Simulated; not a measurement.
# GaCO (doublet): geometry optimisation

Where does this start of GaCO (doublet) end when it is relaxed?

The runs use an electronic-structure code, Gaussian basis; UKS PBE0/def2-TZVP.

**1. Where the work starts**

3 atoms, charge 0, spin multiplicity 2.

Atoms are counted from 1 here; the program's logs count them from 0.

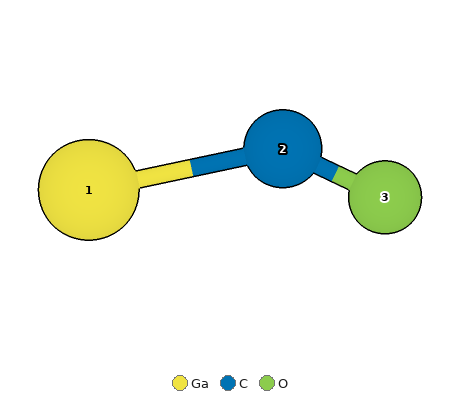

Start geometry, drawn with gallium yellow, carbon blue, oxygen green; atoms are numbered from 1 in the order of the file.

The start was built by rule and, where that kept it together, relaxed with GFN2-xTB. Sticks and bond lists go by distance. No spin-orbit coupling is included. 

**2. The run**

Contents of in.yaml:

```yaml
crystal:
  periodic: [false, false, false]
  atoms:
    - {symbol: Ga, position_ang: [-0.760297, -0.063768, -0.000780]}
    - {symbol: C, position_ang: [1.268291, 0.432089, 0.003943]}
    - {symbol: O, position_ang: [2.361160, -0.046476, 0.000438]}
basis:
  gaussian: {orbitals: def2-TZVP}
magnetization: {spin_polarized: true, initial_magnetization: 1}
hamiltonian: {xc: pbe0}
relax: {f_tol: 0.004, max_steps: 80}
```

Command:

```sh
$ dft run in.yaml --threads 1 --pin off --events-out ev --progress --plain --max-ram 2176MiB
```

Log, shortened:

```text
Functional definition: PBE0
  name "PBE0"
  cite "Adamo & Barone, J. Chem. Phys. 110, 6158 (1999) doi:10.1063/1.478522"
  cite "Perdew, Burke & Ernzerhof, Phys. Rev. Lett. 77, 3865 (1996) doi:10.1103/PhysRevLett.77.3865"
  parent pbe
[...]
744 factors; their error is unknown
[...]
mean field -55451.22651375 eV, -2037.7949881891 hartree, gradient 6.7e-6 eV, S^2 0.753295; 1 other end points of the search recorded, 0 dependent functions left out
[...]
reference -55451.22653664 eV, -2037.7949890302 hartree; 23, 22 occupied and 87, 88 virtual orbitals, 744 factors
relax step   1: F+E_penalty+E_count = -55451.22651375 eV  Δ(F+E_penalty+E_count) = +0.000e0 eV  max|allowed force component| = 3.737e0 eV/Å  Δτ_max = 0.0000 Å  (71 SCF iters, accepted)
[...]
relax step   6: F+E_penalty+E_count = -55451.39813175 eV  Δ(F+E_penalty+E_count) = -2.202e-4 eV  max|allowed force component| = 1.191e-2 eV/Å  Δτ_max = 0.0162 Å  (98 SCF iters, accepted)
[...]
relax step   7: F+E_penalty+E_count = -55451.39813743 eV  Δ(F+E_penalty+E_count) = -5.676e-6 eV  max|allowed force component| = 2.242e-4 eV/Å  Δτ_max = 0.0022 Å  (95 SCF iters, accepted)
744 factors; their error is unknown
[...]
mean field -55451.39813743 eV, -2037.8012952429 hartree, gradient 9.7e-6 eV, S^2 0.753328; 3 other end points of the search recorded, 0 dependent functions left out
[...]
reference -55451.39815962 eV, -2037.8012960583 hartree; 23, 22 occupied and 87, 88 virtual orbitals, 744 factors
Total energy: -55451.39815962 eV, -2037.8012960583 hartree
Atom 0 at    -0.882699     0.034334    -0.000026 Å, force    -0.000085     0.000074     0.000001 eV/Å
Atom 1 at     1.303880     0.121445     0.001435 Å, force     0.000022    -0.000224    -0.000002 eV/Å
Atom 2 at     2.447973     0.166066     0.002192 Å, force     0.000063     0.000150     0.000001 eV/Å
Dipole moment:    -0.146509    -0.005690    -0.000097 e Å
```

Run time: 76 s. Hardware: 1 thread of Intel Xeon 6975P-C, shared host; peak memory 0.35 GiB.

Along the way:

| step | energy from step 1 (eV) | largest force component (eV/Å) |
| --- | --- | --- |
| 1 | 0.0000 | 3.7374 |
| 2 | -0.1065 | 1.1810 |
| 3 | -0.1387 | 0.1607 |
| 4 | -0.1634 | 0.5451 |
| 5 | -0.1714 | 0.0661 |
| 6 | -0.1716 | 0.0119 |
| 7 | -0.1716 | 0.0002 |

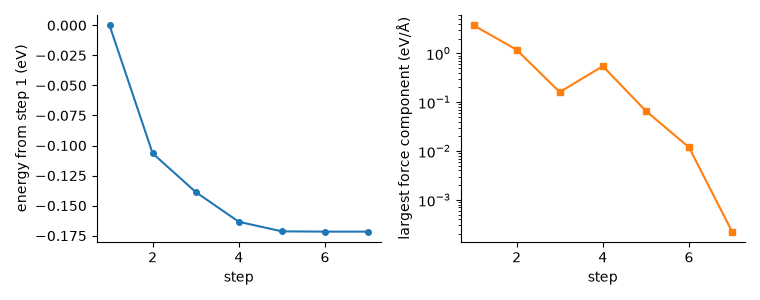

Energy and force, step by step.

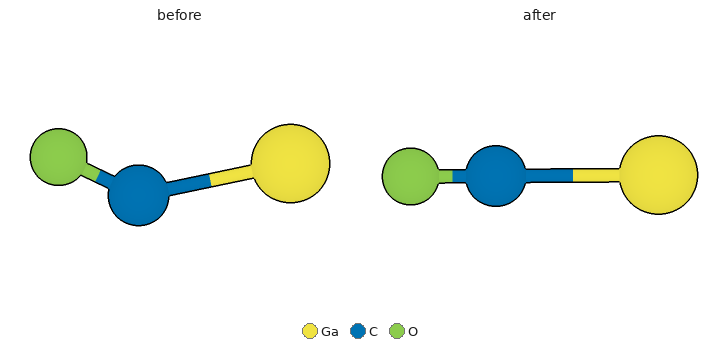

Before and after, at one scale.

Close pairs (by a distance rule), those that changed most:

| bond | before (Å) | after (Å) | change (Å) |
| --- | --- | --- | --- |
| Ga1–C2 | 2.088 | 2.188 | +0.100 |
| C2–O3 | 1.193 | 1.145 | -0.048 |

Mulliken charges at the end point, from the report:

| atom | value (e) |
| --- | --- |
| Ga1 | 0.09 |
| C2 | -0.03 |
| O3 | -0.06 |

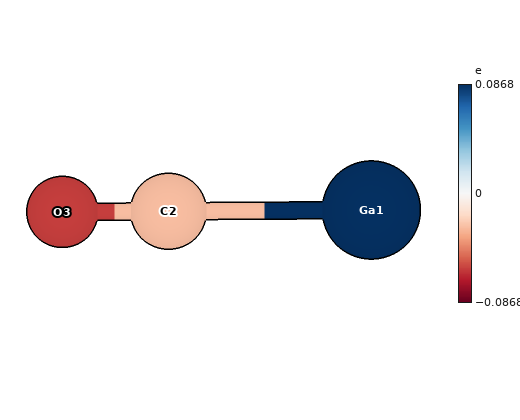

Mulliken charges at the end point, from the report, as colours on the atoms.

At the end: Bond lengths: Ga1–C2 2.188 Å, C2–O3 1.145 Å. Angles: Ga1–C2–O3 180.0°.

**3. What came out**

| quantity | value |
| --- | --- |
| steps | 7 |
| energy gained | 0.172 eV |
| shift from the start (rms) | 0.242 Å |
| total energy | -55451.3982 eV |
| dipole moment | 0.70 D |
| ⟨S²⟩ | 0.753 |

What this shows: The bonds of the start are those of the end. Ga1–C2 went from 2.088 to 2.188 Å. No vibrations were run, so this is a stationary point, not a proven minimum, and this spin need not be the ground state's.
